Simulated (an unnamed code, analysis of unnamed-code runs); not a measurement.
# Si_i (8-fold void) (+3) in a 72-atom cell of SiO2 (P3_221), part 2 of 2

How does the lattice of SiO2 (P3_221) respond to Si_i (8-fold void) at charge +3, and which states lie at the filling edge? The model is a cell of 72 host atoms with 1 Si put in.

unnamed code; plane-wave PAW DFT, PBE; relaxation and single points of a defect supercell at fixed charge in a uniform background.

So far: The structure; Relaxing the atoms, PBE.

## (2) Relaxing the atoms, PBE (continued)

Level of this step: plane-wave PAW DFT, PBE; relaxation of all atoms of a defect supercell at fixed charge in a uniform background; PAW set soft_1 (unnamed code).

The steps of the relaxation:

```csv
step,energy less that of the first step (eV),largest force component (eV/Å)
1,0.0000,5.3144
2,-1.9487,3.2636
3,-3.7381,1.6256
4,-4.5714,1.2180
5,-4.7702,0.6263
6,-5.1069,1.0520
7,-5.2148,0.3454
8,-5.2908,0.2466
9,-5.2707,0.4141
10,-5.3010,0.5031
11,-5.3197,0.2172
12,-5.3259,0.1070
13,-5.3283,0.0485
14,-5.3286,0.0092
15,-5.3286,0.0092
```

Relaxation step 9 was tried and not accepted.

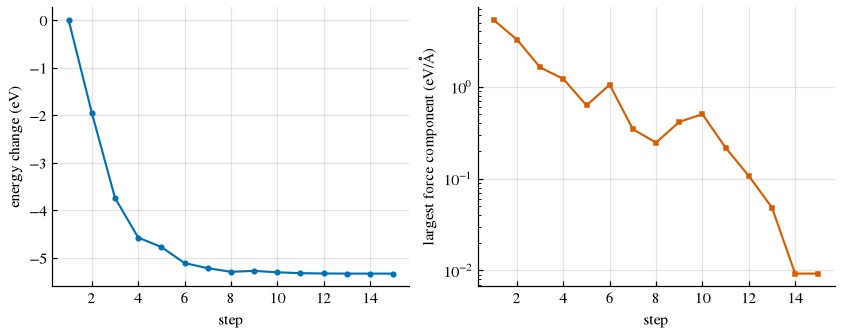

Energy and largest force along the relaxation.

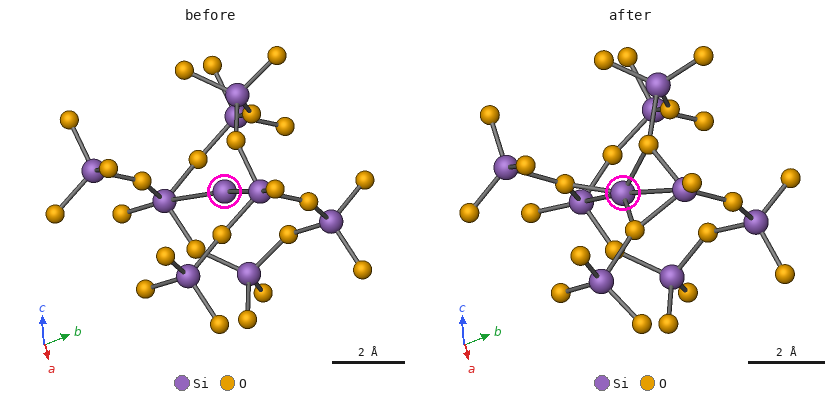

Before and after: the atoms that start within 5 Å of the centre. Si73, which moves most, is ringed if it is among them.

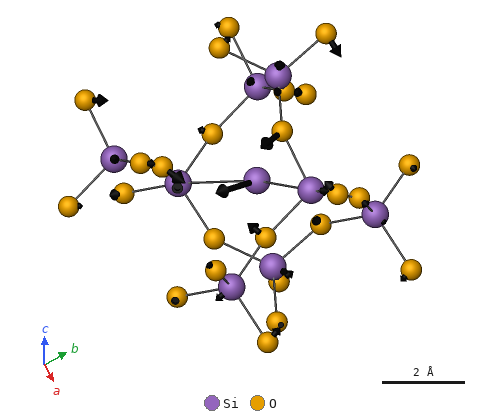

Displacements in the relaxation from the typed sites near the centre, exaggerated, the mean shift taken out; the longest in the cell stands for 0.72 Å.

The atoms that moved most (Å, from the sites as typed, ahead of the random displacement, the mean shift of all atoms taken out):

```csv
atom,dx,dy,dz,length
Si73,0.386,-0.598,0.141,0.725
O15,-0.231,-0.170,-0.335,0.441
O59,0.266,0.171,-0.058,0.321
O13,0.147,0.114,-0.194,0.268
O7,-0.192,-0.126,0.060,0.237
O69,-0.021,0.229,-0.048,0.235
Si39,-0.116,0.026,-0.134,0.179
O58,0.086,-0.148,0.051,0.179
```

The largest force component ends at 0.0092 eV/Å, within the tolerance of 0.01 eV/Å. The energy fell by 5.33 eV, counted from the randomly displaced start.

Neighbours of Si73 at the end:

```csv
atom,distance (Å)
O59,1.708
O7,1.760
O15,1.802
O45,2.518
Si11,2.525
Si39,2.703
O53,2.834
O4,2.857
```

Among the atoms that came to bonding distance: O7–Si73 1.76 Å (from 2.35); O15–Si73 1.80 Å (from 2.35); O59–Si73 1.71 Å (from 2.35).

## (3) Single point

This run also reports how far each state near the gap is spread, and the spin density at the nuclei.

qp3_M1.point/input.yaml reads:

```yaml
crystal:
  checkpoint: "../qp3_M1.relax_smeared.run"
  host: checkpoint
total_charge: 3
basis:
  ecutwfc: 420
  xc_grid: 2
hamiltonian:
  xc: pbe
  pseudopotentials: { kind: paw, paw: { folder: soft_1 } }
kpoints:
  mp_grid: { grid: [1, 1, 1] }
magnetization:
  spin_polarized: true
  initial_magnetization: 1
  spin_locking: { lock_magnetization: hard }
scf:
  occupations: { method: fermi_dirac, width: 0.01 }
  max_iter: 80
output:
  forces: true
  eigenvalues: true
  charged_corrections:
    epsilon: [2.49, 2.49, 2.52]
    static_epsilon: [4.63, 4.63, 4.85]
    defect_position: [1.0, 0.173757, 0.416667]
  eigenstates: { localisation: true }
  populations: true
  efg: {}
  band_densities: [{ bands: [v1, v1] }, { bands: [c1, c1] }]
  write_density: true
  write_potential: true
  volumetric_format: npy
  elf: true
checkpoint:
  read: "../qp3_M1.relax_smeared.run"
  write: "../qp3_M1.point.run"
  compress: false
  write_wavefunctions: false
  write_every: 100000
```

The run is started by

```sh
> dft run input.yaml --threads 4 --pin off --max-ram 11304MiB --backend cpu --events-out ev --progress --plain --runs-dir out
```

Numbers of over 12 decimals in the logs are rounded to 6 here.

What it wrote:

```text
[...]
crystal.checkpoint: the structure is that of <dir>, a `relax` run, at its step 15: its result, under pbe at a charge of 3 e; 73 atoms read, 0 with a starting moment; crystal.structure_sha256 for this input is
[...]
Crystal: 73 atoms, lattice volume = 962.197 Å³
Basis set: ecut = 420 eV, 18793 PW (Γ), exchange–correlation on 144×144×150 points (8 copies of the dense FFT grid, shifted against one another)
Bands: 266, of which v1, the nominal top of the filled ones, is band 193 counted from 1 (192 counted from 0)
Symmetry: 1 space group operations
[...]
k-points: 1
[...]
Starting moments: Σ|m| = 1 μB on 73 of 73 sites; this step starts from the density that it was given
[...]
SCF iter   1: F=—  HF=-43223.742328 eV  |F-HF|=—  |Δ(HF+E_count)|=         —  Δρ=1.14e-6 (↑1.12e-6 ↓1.14e-6)  dr2=4.49e-8  dr2_m=3.07e-10  M=1.000 μB ∫|m|=1.053 μB  β_m=0.30  ethr=3.68e-11  ⟨swp⟩=3.5  Hψ=1265  notcnv=0
[...]
SCF iter   2: F=-43223.742328 eV  HF=-43223.742328 eV  |F-HF|=2.21e-8  |Δ(HF+E_count)|=   1.10e-8  Δρ=7.35e-7 (↑7.34e-7 ↓7.35e-7)  dr2=2.25e-8  dr2_m=1.65e-10  M=1.000 μB ∫|m|=1.053 μB  ethr=1.17e-11  ⟨swp⟩=8.0  Hψ=2969  notcnv=0
SCF 1 converged in 2 iterations: F = -43223.742328 eV  dr2 = 2.25e-8
[...]
SCF converged after 2 iterations
Magnetization: 1.0000 μB (193.0000 up, 192.0000 down)
Absolute magnetization: 1.0531 μB (∫|ρ↑−ρ↓|, with the PAW one-centre terms)
[...]
Per-site moments (μB) at R_I (Å): [(0.000102707, 0.660545), (-8.323989387532594e-7, 0.669263), (0.000672843, 0.655248), [... 70 left out ...]
Free energy (F): -43223.742328 eV
[...]
Internal energy: -43223.742328 eV  (E = F + TS)
E sigma→0 (E₀):  -43223.742328 eV
Fermi energy:    4.042366 (↑ 5.317777, ↓ 3.569886) eV
[...]
--- Forces (eV/Å), atoms counted from 1 ---
  atom   1  Si    -0.00041543     0.00305829     0.00171042
  atom   2  Si    -0.00128723     0.00090245    -0.00121391
  [... 1 atom left out ...]
  atom   4  O     -0.00064448     0.00210310    -0.00169401
  [... 2 atoms left out ...]
  atom   7  O      0.00234709    -0.00413706     0.00131309
  [... 3 atoms left out ...]
  atom  11  Si    -0.00215577    -0.00169414     0.00370641
  [... 3 atoms left out ...]
  atom  15  O      0.00295644    -0.00274821    -0.00082606
  [... 23 atoms left out ...]
  atom  39  Si    -0.00390409     0.00243266     0.00428007
  [... 3 atoms left out ...]
  atom  43  O      0.00094806    -0.00230196    -0.00023996
  [... 1 atom left out ...]
  atom  45  O     -0.00020093    -0.00323123    -0.00109257
  [... 7 atoms left out ...]
  atom  53  O      0.00162259    -0.00157202     0.00158500
  [... 5 atoms left out ...]
  atom  59  O      0.00924529     0.00302746     0.00591303
  [... 13 atoms left out ...]
  atom  73  Si    -0.00256823     0.00548667     0.00147893
  max |Σ_I F_I| component: 2.36e-5 eV/Å
--- PAW observables at the nuclei: V_zz in 10²¹ V/m², potentials from the cell's mean, atoms counted from 1 ---
  [... 6 lines on atoms farther from the defect left out ...]
  atom   4  O  V_zz =    +9.247554   η = 0.2138   by run symmetry: allowed
            electrostatic potential = -618.631485 V   contact ρ = 2157.861259 e/Å³   contact ρ_s (e/Å³): all electrons +0.308806, valence +0.361419
  [... 4 lines on atoms farther from the defect left out ...]
  atom   7  O  V_zz =   -10.802256   η = 0.1425   by run symmetry: allowed
[...]
atom  11  Si V_zz =    -6.770219   η = 0.6998   by run symmetry: allowed
[...]
atom  15  O  V_zz =    -9.555839   η = 0.1244   by run symmetry: allowed
[...]
atom  39  Si V_zz =    +7.082005   η = 0.4562   by run symmetry: allowed
[...]
atom  43  O  V_zz =   +10.229144   η = 0.1709   by run symmetry: allowed
[...]
atom  45  O  V_zz =    +8.782175   η = 0.3985   by run symmetry: allowed
[...]
atom  53  O  V_zz =    +9.319598   η = 0.1071   by run symmetry: allowed
[...]
atom  59  O  V_zz =   -10.072726   η = 0.2176   by run symmetry: allowed
[...]
atom  73  Si V_zz =    +3.578320   η = 0.1806   by run symmetry: allowed
[...]
F Makov-Payne    = n/a  (the rows are of the electrons' constant alone; dft place-levels tells what screens the charge)
[...]
--- Band table (eV) ---
[...]
--- Löwdin populations: 73 sites ---
  site symbol       q [e]    m [muB]
     0     Si      2.2610    -0.0030
     1     Si      2.2479     0.0000
  [... 1 atom left out ...]
     3      O      6.7311     0.0370
  [... 2 atoms left out ...]
     6      O      6.6566     0.0470
  [... 3 atoms left out ...]
    10     Si      2.2555     0.0040
  [... 3 atoms left out ...]
    14      O      6.6543     0.0622
  [... 23 atoms left out ...]
    38     Si      2.2688    -0.0015
  [... 3 atoms left out ...]
    42      O      6.7208     0.0063
  [... 1 atom left out ...]
    44      O      6.7066     0.0708
  [... 7 atoms left out ...]
    52      O      6.7326     0.0148
  [... 5 atoms left out ...]
    58      O      6.6519     0.0546
  [... 13 atoms left out ...]
    72     Si      2.6511     0.6451
  spilling = 0.013555 (of n_electrons = 385.000000)
--- Band densities, each state counted as filled ---
  window                                       electrons  max residual (eV)  cut levels
  bands: [v1, v1]                    1.000000 + 1.000000             3.2e-5           0
  bands: [c1, c1]                    1.000000 + 1.000000             3.5e-5           0
```

The job ended after 17 s (4 threads of Arm Neoverse V1, shared host; peak memory 1.6 GiB).

From eigenstates.tsv, first k-point; energies on the run's zero. The participation number counts the atoms that a state is spread over, of 73; bands count from 0.

```
spin  band  energy (eV)  occupation  participation  largest share on  share
down   186        2.189        1.00           23.4               O31   0.10
down   187        2.232        1.00           31.6               O62   0.05
down   188        2.316        1.00           20.7               O70   0.11
down   189        2.336        1.00           23.0               O62   0.10
down   190        2.360        1.00           25.2                O8   0.09
down   191        2.408        1.00           16.1               O32   0.11
down   192        4.732        0.00            4.1              Si73   0.46
down   193        7.513        0.00           15.1              Si73   0.20
down   194        8.299        0.00            7.3              Si73   0.32
down   195        8.424        0.00           15.2              Si73   0.21
down   196        8.707        0.00           21.8              Si11   0.11
  up   187        2.231        1.00           31.5               O62   0.05
  up   188        2.315        1.00           20.7               O70   0.11
  up   189        2.335        1.00           22.8               O62   0.10
  up   190        2.359        1.00           25.2                O8   0.08
  up   191        2.407        1.00           16.0               O32   0.11
  up   192        3.353        1.00            4.1              Si73   0.46
  up   193        7.283        0.00           12.3              Si73   0.23
  up   194        7.745        0.00            5.4              Si73   0.40
  up   195        8.257        0.00           14.6              Si73   0.21
  up   196        8.581        0.00           24.0              Si73   0.12
  up   197        9.296        0.00           11.9              Si11   0.17
```

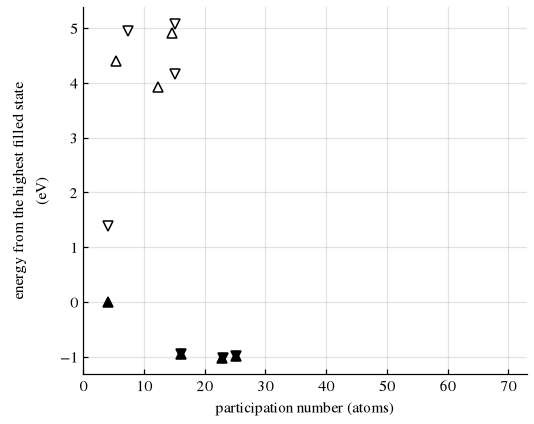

States next to the filling edge at the first k-point: energy against spread. Filled marks are occupied, open marks empty; triangles up and down are the spins.

Under PBE at the zone centre alone, the highest filled state is spin up, spread over 4 of 73 atoms, and the lowest empty one, 1.38 eV above it, is spin down, spread over 4 of 73 atoms.

Löwdin populations of the atoms near the centre, and their excess over far atoms of the same element, which can also hold differences between inequivalent host sites (the log counts sites from 0):

```
atom  distance from the centre (Å)  electrons  excess
Si73                          0.73      2.651   0.402
 O15                          1.94      6.654  -0.087
 O59                          2.11      6.652  -0.089
  O7                          2.19      6.657  -0.085
  O4                          2.26      6.731  -0.010
 O45                          2.35      6.707  -0.035
 O53                          2.37      6.733  -0.009
Si39                          2.61      2.269   0.019
```

The largest moments in the atoms' spheres: Si73 0.15, O45 0.06, O15 0.06, O59 0.05, O7 0.05, O4 0.04 μB.

Isotropic hyperfine couplings from the contact spin densities (Fermi contact term with core polarisation, no dipolar part), the largest:

| atom | isotope | distance from the centre (Å) | contact spin density (e/Å³) | A (MHz) |
| --- | --- | --- | --- | --- |
| Si73 | 29Si | 0.73 | 15.0 | -1981.1 |
| O59 | 17O | 2.11 | 0.975 | -87.6 |
| O7 | 17O | 2.19 | 0.778 | -69.9 |
| O15 | 17O | 1.94 | 0.556 | -50.0 |
| O45 | 17O | 2.35 | 0.368 | -33.1 |
| O4 | 17O | 2.26 | 0.309 | -27.7 |
| Si65 | 29Si | 3.75 | 0.155 | -20.4 |
| O53 | 17O | 2.37 | 0.137 | -12.3 |
| Si3 | 29Si | 3.80 | 0.0492 | -6.5 |
| Si39 | 29Si | 2.61 | -0.0489 | 6.4 |

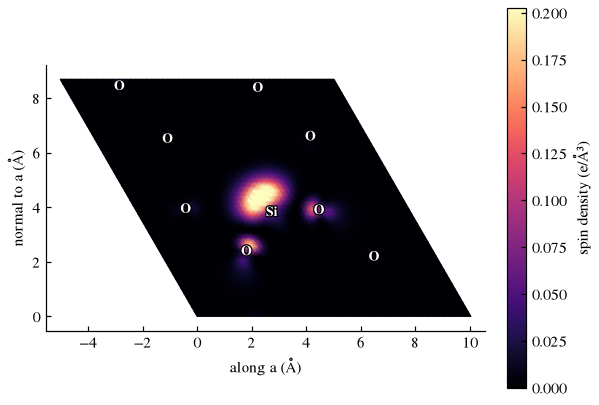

Spin density in the ab plane at fractional z = 0.417, through the centre, with atoms of O and Si within 0.45 Å of it.

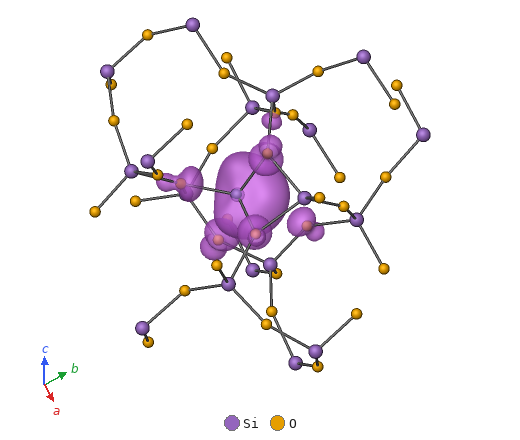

Surface of spin density = 0.029 e/Å³, which holds about 70 % of the integral of its size. Atoms within 5.5 Å of the centre are drawn.

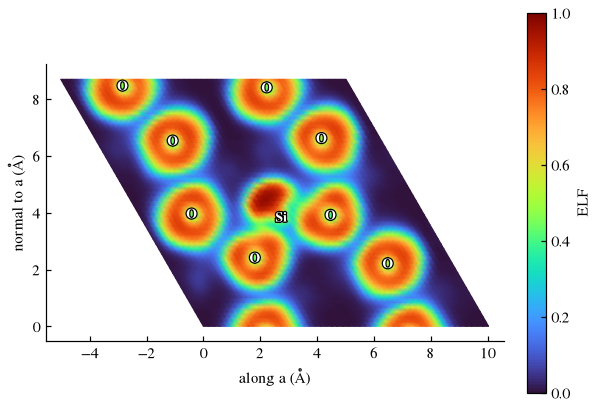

ELF in the ab plane at fractional z = 0.417, through the centre, with atoms of O and Si within 0.45 Å of it. It is the smooth field of the valence electrons, not physical close to the nuclei.

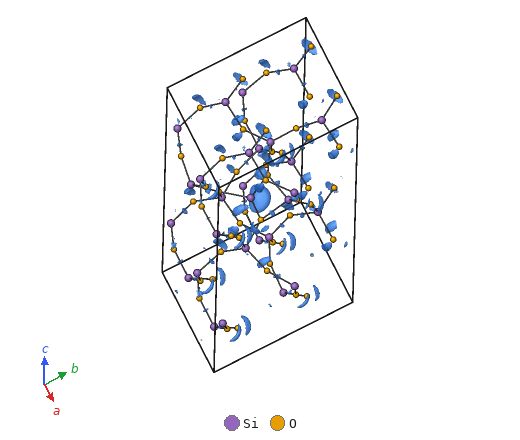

Surface of ELF = 0.85.

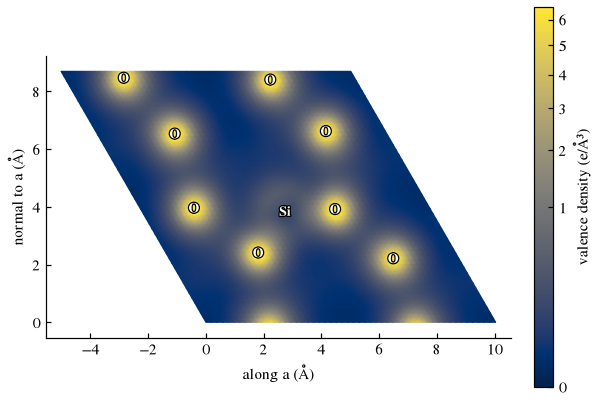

Valence density in the ab plane at fractional z = 0.417, through the centre, with atoms of O and Si within 0.45 Å of it. It is the smooth field of the valence electrons, not physical close to the nuclei. The colour scale is stretched toward low values.

## (4) Outcome

- charge: +3
- total moment: 1.00 μB, locked in the input
- energy gained in the first finished relaxation of this state as set up: 5.33 eV, from the start as set up
- largest displacement from the places given at the start: 0.72 Å
- neighbours of Si73: O 1.71, O 1.76, O 1.80, O 2.52, Si 2.53, Si 2.70 Å
- highest filled state at the first k-point: spin up, spread over 4 of 73 atoms
- lowest empty state at the first k-point: 1.38 eV above it, spin down, spread over 4 of 73 atoms
- largest contact hyperfine coupling: -1981 MHz (29Si, Si73)

In words: At charge +3 the cell relaxes by 5.33 eV from its start (a figure that depends in part on that start) in its first finished relaxation; after the last one (PBE) atoms stand up to 0.72 Å from the places given at the start; at the first k-point the highest filled state is spread over 4 of 73 atoms and the lowest empty one lies 1.38 eV above it. The energy fell by 5.329 eV from the randomly displaced start; against the sites as typed, Si73 ends farthest off, by 0.72 Å, once the mean shift is taken out. Si73 ends 0.73 Å from where it was put, so the defect's name tells the start alone. What this leaves open: sampling at the zone centre alone can move energies of charged and open-shell states by tenths of an eV or more in cells of this size; PBE makes the gap too small and tends to spread out bound carriers.

[Logs are printed without paths, hosts, clocks, repeated set-up lines and the standing remarks that a program may print on its own settings, such as how far it seeks lower states.]

[Hosts, paths, dates, database ids (printed as entryN), source tags and the programs' standing remarks are cut or masked in the printed files.]

[A defect's name tells the site on which it was built; relaxed atoms can leave that site.]

[For some hosts the program warned that the k-mesh of the response run may be too coarse for force constants and the static dielectric constant; such warnings are not shown here.]
